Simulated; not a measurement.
# Relaxation around an H interstitial in Be₂C

An H interstitial in Be₂C, a crystal with space group Fm3̄m: charge state −1, in a supercell of 82 atoms. The atoms were relaxed with PBE.

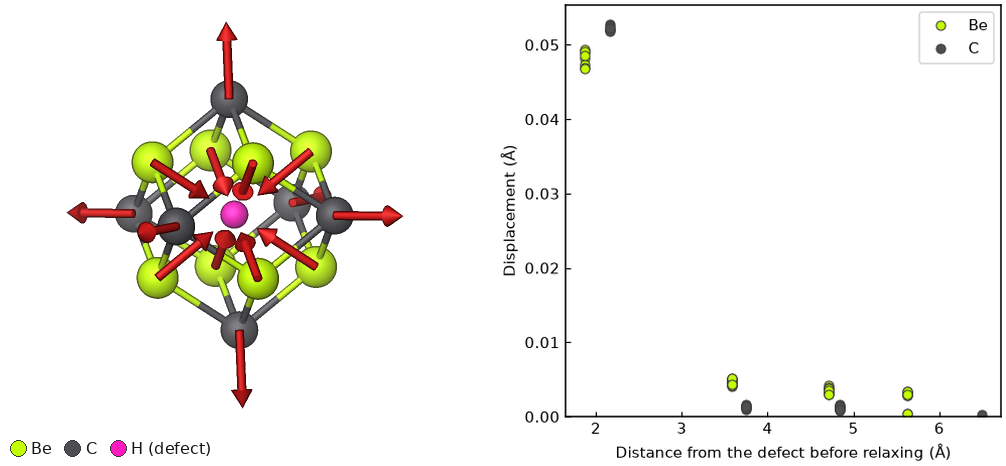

Left: the surroundings of the defect before relaxing, with arrows 28 times as long as the displacements. Right: how far each other atom moves.

The nearest neighbours of the H atom are eight Be. Their distance from it shrinks from 1.87 to 1.83 Å on average. The largest displacement of another atom is 0.05 Å; beyond 4.6 Å, half the shortest distance between a defect and its periodic image, no atom moves by more than 0.01 Å.

The run (relaxation of atoms, PBE, Be54HC27, 82 atoms, charge -1, k-mesh 1×1×1, cutoff 420 eV) took 21 s on 2 threads of Arm Neoverse V2, shared host.
